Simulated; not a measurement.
# Run report: Ge₄₇Au, geometry relaxation (part 1 of 3)

The run: geometry relaxation of Ge₄₇Au (defect cell, 48 atoms in the cell). Method and program: DFT PBE, scalar-relativistic, plane waves, PAW, spin-polarised.

The structure derives from an entry of the Crystallography Open Database. Figures and captions count atoms from 1; the log counts them from 0 in places.

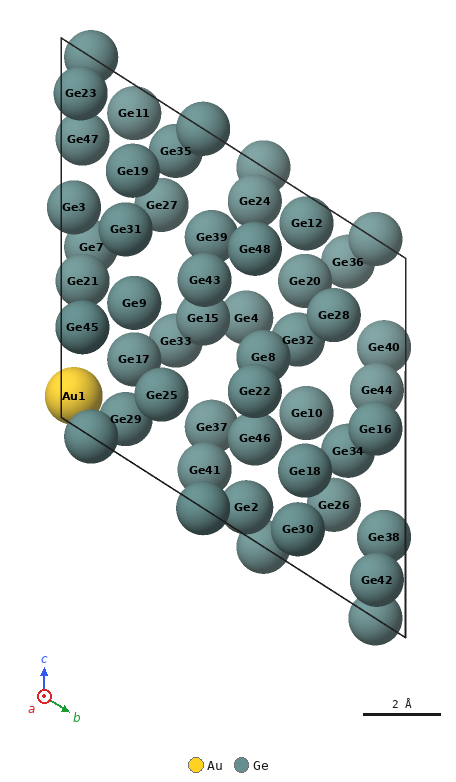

**Figure 1.** The input geometry (spheres-only view of the cell of the calculation, along the a axis; atoms are numbered from 1 in the order of the input). An atom can appear more than once, as a periodic image.

Input file
```yaml
crystal:
  lattice:
    - [-5.93, 5.93, 6.98]
    - [5.93, -5.93, 6.98]
    - [5.93, 5.93, -6.98]
  atoms:
    - { symbol: Au, position: [0.0422517889, 0.0370408491, 0.0776521507], spin: 0.5 }
    - { symbol: Ge, position: [0.5375, 0.5375, 0.075] }
    - { symbol: Ge, position: [0.5375, 0.0375, 0.575] }
    - { symbol: Ge, position: [0.0375, 0.5375, 0.575] }
    - { symbol: Ge, position: [0.6625, 0.0875, 0.0] }
    - { symbol: Ge, position: [0.1625, 0.5875, 0.0] }
    - { symbol: Ge, position: [0.1625, 0.0875, 0.5] }
    - { symbol: Ge, position: [0.6625, 0.5875, 0.5] }
    - { symbol: Ge, position: [0.7125, 0.2125, 0.425] }
    - { symbol: Ge, position: [0.2125, 0.7125, 0.425] }
    - { symbol: Ge, position: [0.2125, 0.2125, 0.925] }
    - { symbol: Ge, position: [0.7125, 0.7125, 0.925] }
    - { symbol: Ge, position: [0.8375, 0.4125, 0.0] }
    - { symbol: Ge, position: [0.3375, 0.9125, 0.0] }
    - { symbol: Ge, position: [0.3375, 0.4125, 0.5] }
    - { symbol: Ge, position: [0.8375, 0.9125, 0.5] }
    - { symbol: Ge, position: [0.3167915078, 0.2125189808, 0.2759363335], spin: 0.5 }
    - { symbol: Ge, position: [0.8125, 0.70835, 0.27085] }
    - { symbol: Ge, position: [0.8125, 0.20835, 0.77085] }
    - { symbol: Ge, position: [0.3125, 0.70835, 0.77085] }
    - { symbol: Ge, position: [0.33335, 0.0625, 0.39585] }
    - { symbol: Ge, position: [0.83335, 0.5625, 0.39585] }
    - { symbol: Ge, position: [0.8309371768, 0.0568457733, 0.8865859387], spin: 0.5 }
    - { symbol: Ge, position: [0.33335, 0.5625, 0.89585] }
    - { symbol: Ge, position: [0.6875, 0.29165, 0.22915] }
    - { symbol: Ge, position: [0.1875, 0.79165, 0.22915] }
    - { symbol: Ge, position: [0.1875, 0.29165, 0.72915] }
    - { symbol: Ge, position: [0.6875, 0.79165, 0.72915] }
    - { symbol: Ge, position: [0.41665, 0.1875, 0.10415] }
    - { symbol: Ge, position: [0.91665, 0.6875, 0.10415] }
    - { symbol: Ge, position: [0.91665, 0.1875, 0.60415] }
    - { symbol: Ge, position: [0.41665, 0.6875, 0.60415] }
    - { symbol: Ge, position: [0.0625, 0.33335, 0.39585] }
    - { symbol: Ge, position: [0.5625, 0.83335, 0.39585] }
    - { symbol: Ge, position: [0.5625, 0.33335, 0.89585] }
    - { symbol: Ge, position: [0.0575225109, 0.8332779766, 0.8940951197], spin: 0.5 }
    - { symbol: Ge, position: [0.04165, 0.4375, 0.22915] }
    - { symbol: Ge, position: [0.54165, 0.9375, 0.22915] }
    - { symbol: Ge, position: [0.54165, 0.4375, 0.72915] }
    - { symbol: Ge, position: [0.04165, 0.9375, 0.72915] }
    - { symbol: Ge, position: [0.1875, 0.41665, 0.10415] }
    - { symbol: Ge, position: [0.6875, 0.91665, 0.10415] }
    - { symbol: Ge, position: [0.6875, 0.41665, 0.60415] }
    - { symbol: Ge, position: [0.1875, 0.91665, 0.60415] }
    - { symbol: Ge, position: [0.9595176534, 0.0619221877, 0.273306941], spin: 0.5 }
    - { symbol: Ge, position: [0.45835, 0.5625, 0.27085] }
    - { symbol: Ge, position: [0.45835, 0.0625, 0.77085] }
    - { symbol: Ge, position: [0.95835, 0.5625, 0.77085] }
magnetization:
  spin_polarized: true
basis:
  ecutwfc: 420
  fft_grid_basis: typed
kpoints:
  mp_grid: { grid: [2, 2, 2] }
hamiltonian:
  xc: pbe
  pseudopotentials: { kind: paw }
scf:
  occupations: { method: gaussian, width: 0.05 }
output:
  forces: true
  stress: false
  eigenvalues: false
  bader: false
  write_density: false
  volumetric_format: npy
  populations: true
relax:
  adjacent_minimum: "off"
  max_steps: 30
  f_tol: 0.05
```

Command:
```bash
dft run input.yaml --threads 8 --pin off --max-ram 16384MiB --backend cpu --events-out ev --progress --plain --runs-dir out
```

Log
```
settings of this run that can trade accuracy for cost: output.eigenvalues: false. Do not mix this run's numbers with those of runs without the same settings; the input reference describes each key
Engine: dft, aarch64-unknown-linux-gnu
Pseudopotentials: kind: paw
Pseudopotential: Au, paw, valence charge 19, recommended cutoff 420 eV (normal), Au.paw
Pseudopotential: Ge, paw, valence charge 14, recommended cutoff 420 eV (normal), Ge.paw
Functional definition: PBE
  parameter kappa = 0.804
  parameter beta = 0.06672455060314922
  exchange = pbe_x(kappa = kappa, mu = beta*pi^2/3)
  correlation = pbe_c(beta = beta)
Crystal: 48 atoms, lattice volume = 981.804 Å³
Basis set: ecut = 420 eV, 19211 PW (Γ), exchange–correlation on 150×150×150 points (8 copies of the dense FFT grid, shifted against one another)
Bands: 408, of which v1, the nominal top of the filled ones, is band 339 counted from 1 (338 counted from 0)
Symmetry: 1 space group operations
Space group: P1 (ITA 1), of the structure as read, at distance tolerance 9.9e-5 Å
Magnetic group: BNS 1.1 (UNI 1), of the structure as read, at distance tolerance 9.9e-5 Å
k-points: 8
Non-local potential: Au, projectors of the file, l = 0: 3, l = 1: 2, l = 2: 2, l = 3: 1
Non-local potential: Ge, projectors of the file, l = 0: 2, l = 1: 2, l = 2: 3, l = 3: 1
PAW form: soft (Blöchl's): semilocal exchange-correlation on the pseudo side does not see the compensation charge
PAW one-centre angular grid: Au, 590 points (default); XC on 64 Gauss nodes
PAW one-centre angular grid: Ge, 590 points (default); XC on 64 Gauss nodes
Initial density: superposition of atomic densities (chi_scale 0.1, normalization cell, long waves kept (reshape's long-wave potential 0.28 eV rms))
Starting moments: Σ|m| = 2.5 μB on 5 of 48 sites
Initial wavefunctions: pseudopotential atomic-orbital guess
Functional: x = pbe(κ = 0.804, μ = 0.2195149727645171), c = pbe(β = 0.06672455060314922)
SCF iter   1: F=—  HF=-215029.422853 eV  |F-HF|=—  |Δ(HF+E_count)|=         —  Δρ=6.67e-2 (↑6.67e-2 ↓6.09e-2)  dr2=5.38e2  dr2_m=2.04e0  M=0.277 μB ∫|m|=0.382 μB  β_m=0.30  ethr=3.10e-3  ⟨swp⟩=5.9  Hψ=21637  notcnv=0  defer=23
preconditioner: auto → Kerker (q_TF=auto, 2.564 Å⁻¹)  [metal: Δε(μ)=0.002 eV  Ē_g=22.218 eV  σ=0.050 eV  W_gap=0.02  n_scr=288 (ndim 8)  ℏωp=30.7 eV  f_vac=0.000  D(μ)=24.66/eV (n_scr^D=164)]
spin=Collinear: Kerker preconditioning applied to the charge; magnetization (m = ρ↑ − ρ↓) channel mixes plain (no charge-response kernel on spin).
SCF iter   2: F=—  HF=-215005.968355 eV  |F-HF|=—  |Δ(HF+E_count)|=    2.35e1  Δρ=1.97e-2 (↑1.78e-2 ↓1.97e-2)  dr2=1.42e1  dr2_m=1.03e0  M=0.306 μB ∫|m|=0.328 μB  β_m=0.30  ethr=3.10e-3  ⟨swp⟩=4.0  Hψ=14225  notcnv=0  defer=945
SCF iter   3: F=—  HF=-215005.432634 eV  |F-HF|=—  |Δ(HF+E_count)|=   5.36e-1  Δρ=1.44e-2 (↑1.32e-2 ↓1.44e-2)  dr2=9.56e0  dr2_m=5.13e-1  M=0.270 μB ∫|m|=0.288 μB  β_m=0.30  ethr=2.10e-3  ⟨swp⟩=2.0  Hψ=12774  notcnv=0  defer=922
SCF iter   4: F=—  HF=-215004.388327 eV  |F-HF|=—  |Δ(HF+E_count)|=    1.04e0  Δρ=7.91e-3 (↑7.91e-3 ↓6.29e-3)  dr2=2.03e0  dr2_m=2.55e-1  M=0.244 μB ∫|m|=0.259 μB  β_m=0.30  ethr=1.41e-3  ⟨swp⟩=2.2  Hψ=11342  notcnv=0  defer=942
SCF iter   5: F=—  HF=-215004.182410 eV  |F-HF|=—  |Δ(HF+E_count)|=   2.06e-1  Δρ=4.94e-3 (↑4.94e-3 ↓3.89e-3)  dr2=5.59e-1  dr2_m=1.28e-1  M=0.190 μB ∫|m|=0.205 μB  β_m=0.30  ethr=3.00e-4  ⟨swp⟩=2.6  Hψ=12831  notcnv=0  defer=984
SCF iter   6: F=—  HF=-215004.162474 eV  |F-HF|=—  |Δ(HF+E_count)|=   1.99e-2  Δρ=3.13e-3 (↑3.13e-3 ↓3.01e-3)  dr2=1.27e-1  dr2_m=6.47e-2  M=0.143 μB ∫|m|=0.159 μB  β_m=0.30  ethr=8.25e-5  ⟨swp⟩=2.1  Hψ=11317  notcnv=0  defer=985
Mixer restart at iter 6: flushing history
spin-set hold released at iteration 6 (site moments contracting): the magnetisation degrees of freedom join the quasi-Newton model from the next iteration; the mixer history was flushed
SCF iter   7: F=—  HF=-215004.163872 eV  |F-HF|=—  |Δ(HF+E_count)|=   1.40e-3  Δρ=2.25e-3 (↑2.25e-3 ↓2.18e-3)  dr2=9.64e-2  dr2_m=3.25e-2  M=0.120 μB ∫|m|=0.134 μB  β_m=0.65  ethr=1.87e-5  ⟨swp⟩=1.4  Hψ=7359  notcnv=0  defer=982
SCF iter   8: F=—  HF=-215004.165121 eV  |F-HF|=—  |Δ(HF+E_count)|=   1.25e-3  Δρ=3.36e-4 (↑3.32e-4 ↓3.36e-4)  dr2=2.66e-2  dr2_m=4.86e-5  M=0.041 μB ∫|m|=0.049 μB  β_m=0.74  ethr=1.42e-5  ⟨swp⟩=2.0  Hψ=10959  notcnv=0  defer=982
SCF iter   9: F=—  HF=-215004.163826 eV  |F-HF|=—  |Δ(HF+E_count)|=   1.29e-3  Δρ=2.15e-4 (↑2.15e-4 ↓1.73e-4)  dr2=8.86e-3  dr2_m=4.48e-5  M=0.015 μB ∫|m|=0.019 μB  β_m=0.74  ethr=3.92e-6  ⟨swp⟩=2.1  Hψ=10954  notcnv=0  defer=982
SCF iter  10: F=—  HF=-215004.162569 eV  |F-HF|=—  |Δ(HF+E_count)|=   1.26e-3  Δρ=7.72e-5 (↑6.57e-5 ↓7.72e-5)  dr2=1.01e-3  dr2_m=3.21e-6  M=-0.002 μB ∫|m|=0.003 μB  β_m=0.70  ethr=1.31e-6  ⟨swp⟩=2.0  Hψ=10961  notcnv=0  defer=983
SCF iter  11: F=—  HF=-215004.162379 eV  |F-HF|=—  |Δ(HF+E_count)|=   1.90e-4  Δρ=4.17e-5 (↑4.07e-5 ↓4.17e-5)  dr2=7.94e-5  dr2_m=2.37e-6  M=-0.006 μB ∫|m|=0.007 μB  β_m=0.85  ethr=1.49e-7  ⟨swp⟩=2.0  Hψ=10961  notcnv=0  defer=983
SCF iter  12: F=-215004.162388 eV  HF=-215004.162393 eV  |F-HF|=4.18e-6  |Δ(HF+E_count)|=   1.37e-5  Δρ=8.77e-6 (↑8.77e-6 ↓8.15e-6)  dr2=7.69e-6  dr2_m=6.34e-8  M=-0.002 μB ∫|m|=0.002 μB  ethr=9.23e-9  ⟨swp⟩=3.0  Hψ=17427  notcnv=0
WARN: the starting moments were not kept: the SCF closed with an absolute magnetisation of 2.2e-3 μB, where they sum to 2.5 μB in size (5 sites). That is at most 0.1 of that sum. Measured as dr2_m measures the in/out step, that magnetisation stands 6.2e-8 eV from none, at or under the dr2_threshold of 6.3e-5 eV: it is no larger than a step whose dr2_m would equal this threshold. The system may hold no moment; this SCF shows only that its start led to no more than that. To try another start: raise the starting moments (crystal.atoms[].spin, magnetization.per_species, magnetization.initial_magnetization, or on a non-collinear deck that types none of these the spinor_matrix: blocks that start its atoms; where the total moment is fixed, keep their sum and leave initial_magnetization as it is; typed ones take the place of any that the run laid by itself, positive ones on a crystal's lanthanoids without a Hubbard term where scf.initial_density.shell_occupations: [] is typed) or, if the notice of its spin-set hold's release reads "site moments contracting" or "site moments show no strong build", lengthen the hold (scf.mixing.spin_hold: { on: { confirm: 4 } }). Each may lead to a state that holds a moment. A second SCF, from the converged charge density, with the starting moments and any scf.initial_density.shell_occupations laid on it anew, would have followed, and was not run: the deck does not ask for one (magnetization.retry_lost_moments is false, the default). To let it run, set magnetization.retry_lost_moments: true and run the deck again, where that key's refused combinations let it; where memory then withholds it, that run's warning says so.
SCF 1 converged in 12 iterations: F = -215004.162388 eV  dr2 = 7.69e-6
  greatest PAW one-centre occupation: 1.000 electrons in one spin orbital (limit 2), on the Au atom at site 0 (counted from 0), in its partial waves of l = 0
relax step   1: F+E_penalty+E_count = -215004.16238844 eV  Δ(F+E_penalty+E_count) = +0.000e0 eV  max|allowed force component| = 1.072e0 eV/Å  Δτ_max = 0.0000 Å  (12 SCF iters, dr2 threshold 6.25e-5 eV, accepted)
Initial density: handed on by an earlier stage of this run
Starting moments: Σ|m| = 2.5 μB on 5 of 48 sites; this step starts from the density that it was given
Initial wavefunctions: those handed on with the density
iter 1 solved again at ethr=6.04e-5 eV; its pass at ethr=3.10e-3 eV (dr2=4.09e-1 eV) is discarded
SCF iter   1: F=—  HF=-215005.211568 eV  |F-HF|=—  |Δ(HF+E_count)|=         —  Δρ=5.24e-3 (↑4.77e-3 ↓5.24e-3)  dr2=4.08e-1  dr2_m=8.29e-2  M=-0.001 μB ∫|m|=0.043 μB  β_m=0.30  ethr=6.04e-5  ⟨swp⟩=1.9  Hψ=20611  notcnv=0  defer=986
preconditioner: auto → Kerker (q_TF=auto, 2.564 Å⁻¹)  [metal: Δε(μ)=0.022 eV  Ē_g=22.187 eV  σ=0.050 eV  W_gap=0.24  n_scr=288 (ndim 8)  ℏωp=30.7 eV  f_vac=0.000  D(μ)=10.90/eV (n_scr^D=50)]
spin=Collinear: Kerker preconditioning applied to the charge; magnetization (m = ρ↑ − ρ↓) channel mixes plain (no charge-response kernel on spin).
SCF iter   2: F=—  HF=-215005.217425 eV  |F-HF|=—  |Δ(HF+E_count)|=   5.86e-3  Δρ=3.79e-3 (↑3.48e-3 ↓3.79e-3)  dr2=2.38e-1  dr2_m=4.12e-2  M=-0.001 μB ∫|m|=0.032 μB  β_m=0.65  ethr=6.03e-5  ⟨swp⟩=1.9  Hψ=5594  notcnv=0  defer=986
SCF iter   3: F=—  HF=-215005.219567 eV  |F-HF|=—  |Δ(HF+E_count)|=   2.14e-3  Δρ=3.65e-4 (↑3.53e-4 ↓3.65e-4)  dr2=6.06e-3  dr2_m=1.47e-4  M=0.001 μB ∫|m|=0.003 μB  β_m=0.78  ethr=3.52e-5  ⟨swp⟩=2.0  Hψ=11056  notcnv=0  defer=986
SCF iter   4: F=—  HF=-215005.219539 eV  |F-HF|=—  |Δ(HF+E_count)|=   2.73e-5  Δρ=1.39e-4 (↑1.37e-4 ↓1.39e-4)  dr2=1.29e-3  dr2_m=7.86e-6  M=0.001 μB ∫|m|=0.001 μB  β_m=0.72  ethr=8.95e-7  ⟨swp⟩=2.0  Hψ=10925  notcnv=0  defer=986
SCF iter   5: F=—  HF=-215005.219106 eV  |F-HF|=—  |Δ(HF+E_count)|=   4.33e-4  Δρ=5.06e-5 (↑5.03e-5 ↓5.06e-5)  dr2=3.70e-4  dr2_m=1.15e-7  M=0.000 μB ∫|m|=0.001 μB  β_m=0.86  ethr=1.91e-7  ⟨swp⟩=2.0  Hψ=10950  notcnv=0  defer=986
SCF iter   6: F=—  HF=-215005.219094 eV  |F-HF|=—  |Δ(HF+E_count)|=   1.19e-5  Δρ=2.62e-5 (↑2.62e-5 ↓2.60e-5)  dr2=8.68e-5  dr2_m=3.66e-8  M=0.000 μB ∫|m|=0.000 μB  β_m=0.93  ethr=5.46e-8  ⟨swp⟩=2.0  Hψ=6487  notcnv=0  defer=986
SCF iter   7: F=-215005.219084 eV  HF=-215005.219089 eV  |F-HF|=5.55e-6  |Δ(HF+E_count)|=   4.73e-6  Δρ=9.68e-6 (↑9.65e-6 ↓9.68e-6)  dr2=8.32e-6  dr2_m=1.33e-9  M=0.000 μB ∫|m|=0.000 μB  ethr=1.06e-8  ⟨swp⟩=3.0  Hψ=17428  notcnv=0
the starting moments were not kept: the SCF closed with an absolute magnetisation of 6.0e-5 μB, where they sum to 2.5 μB in size (5 sites). That is at most 0.1 of that sum. Measured as dr2_m measures the in/out step, that magnetisation stands 5.9e-11 eV from none, at or under the dr2_threshold of 7.2e-5 eV: it is no larger than a step whose dr2_m would equal this threshold.
SCF 2 converged in 7 iterations: F = -215005.219084 eV  dr2 = 8.32e-6
relax step   2: F+E_penalty+E_count = -215005.21908378 eV  Δ(F+E_penalty+E_count) = -1.057e0 eV  max|allowed force component| = 1.715e-1 eV/Å  Δτ_max = 0.1506 Å  (7 SCF iters, dr2 threshold 7.18e-5 eV, accepted)
```

Time and hardware: the run behind this (48 atoms in its input) took 11 min of wall time on 8 threads of Arm Neoverse N1, with a peak memory of 12 GiB. The host was shared, and the program was a development build.
